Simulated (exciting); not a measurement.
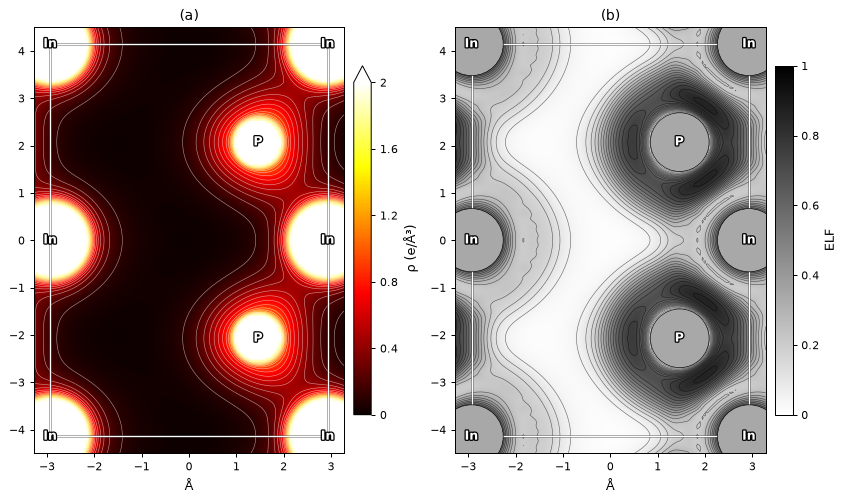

InP. (a) total electron density; (b) ELF on the (101) plane of the conventional cell. Grey discs cover the atomic cores in the ELF map.

Space group F-43m.

Theory: Kohn-Sham DFT of a periodic cell, LDA, all-electron LAPW+lo, shipped species files (exciting sodium).

```
In P
1.0
     5.86100    0.00000    0.00000
     0.00000    0.00000   -5.86100
     0.00000    5.86100    0.00000
In P
4 4
Direct
  0.50000 0.50000 0.00000
  0.00000 0.50000 0.50000
  0.00000 0.00000 0.00000
  0.50000 0.00000 0.50000
  0.75000 0.75000 0.25000
  0.25000 0.75000 0.75000
  0.25000 0.25000 0.25000
  0.75000 0.25000 0.75000
```

Read the bonding off the picture.

The section cuts through In and P sites. In–P (2.54 Å): ρ at the midpoint is about 0.46 e/Å³; the ELF peaks at about 0.85 in the valence shell of P, 1.0 Å from its nucleus, and drops to about 0.20 between the two atoms. Between the atoms the lowest density in this plane is 0.01 e/Å³.

Metal or insulator at this level of theory?

It is gapped, with a Kohn–Sham gap of 0.48 eV on the k-point mesh, an upper bound to the gap of this method.

Run time: the LDA band structure behind this (2 atoms in its input) needed 2.4 min (wall time) on one thread of Arm Neoverse V1. Launch command: `OMP_NUM_THREADS=1 exciting_smp`. The host was shared, so the time is rough.
